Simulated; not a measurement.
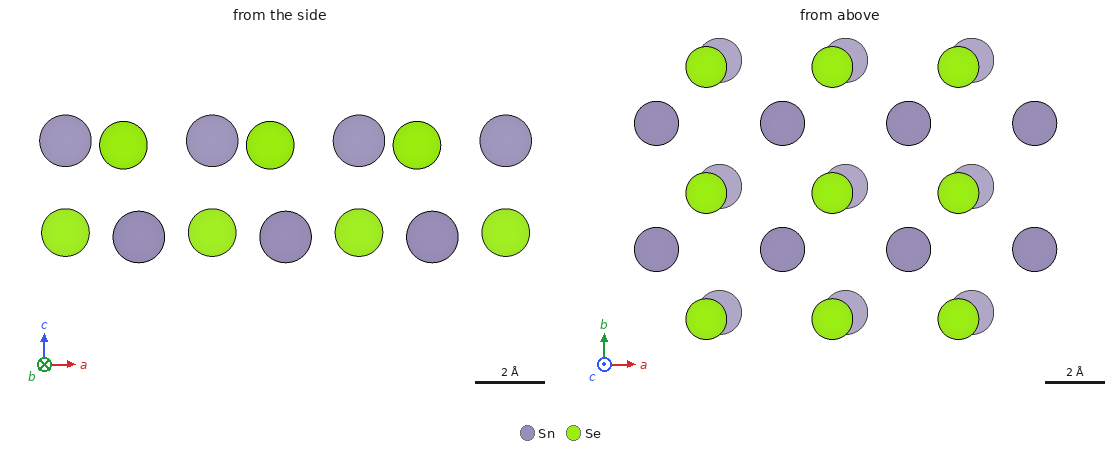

A spheres-only picture of a periodic sheet, seen from the side and from above. The surface normal points up in side views; the vacuum is left out. 3×2 cells are drawn in the plane, with atoms at the edges repeated.

The cell holds 2 Sn, 2 Se.

Which species face the vacuum on either side?

Answer. The top face ends in Se and Sn, the bottom face in Se and Sn. The two faces are alike.

What is the thickness of the slab?

Answer. About 2.8 Å from the lowest to the highest atom.

Give the sequence of planes from the top.

Answer. Two planes: SnSe / SnSe.

The structure comes from a structure listed in the Materials Project. The cell was then strained or its atoms displaced on purpose. It was the input of a calculation with the program.

At this level of theory the run's own cell isn't at rest (forces up to 1.5 eV/Å), so its distances can differ from those at equilibrium, the more so the softer the solid.

Timing: the LDA single point behind this (4 atoms in its input) took 31 s of wall time on one thread of Intel Xeon Platinum 8488C (Sapphire Rapids), with a peak memory of 0.68 GiB. The host was shared with other jobs. The program was a development build.
